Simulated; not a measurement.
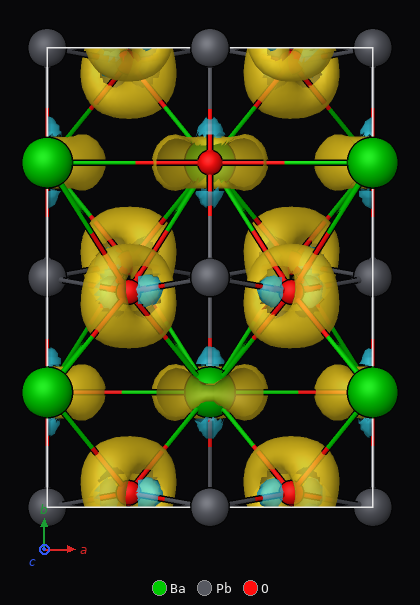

Figure. BaPbO$_{3}$. Density of the crystal less the densities of its Ba sublattice and of the rest (Pb and O), each computed alone with the atoms in place (the rest with spin, the Ba sublattice without): yellow surfaces at +0.03 and cyan ones at −0.03 e/Å³, in the conventional cell seen along the c axis (the regions close to the nuclei are left out). Cores are masked to 1.0 Å (Ba), 0.9 Å (Pb) and 0.6 Å (O).

Space group Imma; the calculation finds a residual pressure of about 7 GPa at this fixed cell.

All numbers below come from an electronic-structure code, DFT PBE, scalar-relativistic, plane waves, PAW.

Core electrons are frozen (PAW), so the fields are smoothed inside the atomic spheres.

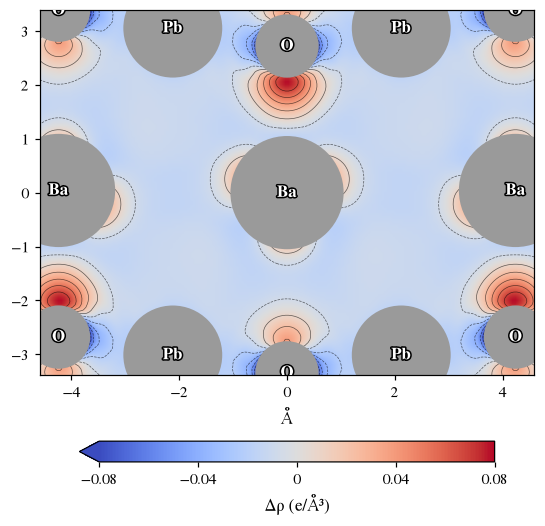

Second picture: a map on the (100) plane of the conventional cell, with grey discs over the atomic cores.

Question: What does the difference density show?

Answer: Over the whole cell, outside the masked cores, the largest gain lies at the edge of the masked core of O, and the largest loss lies at the edge of the masked core of O. About 0.6 e is rearranged for each Ba atom. By Bader's partition Ba carries +1.55 e, so it gives electrons to the rest.

Question: How much energy binds the Ba sublattice to the rest, with both frozen?

Answer: E(crystal) − E(Ba sublattice) − E(rest) is −9.8 eV for each Ba atom (negative: bound). The references are the frozen sublattices, not the elements, so this isn't a formation energy. A moment in a sublattice run without spin would make it less negative.

Run times: 3 timed runs behind this (inputs of 2 to 10 atoms) took 24 s to 2.5 min of wall time each, on 2 threads of Intel Xeon at 2.5 GHz (Skylake/Cascade Lake). Launch command: `dft run input.yaml --threads 2 --pin off --max-ram 4096MiB --backend cpu --events-out ev --progress --plain --runs-dir out`. The hosts were shared, so the times are rough. The program was a development build.
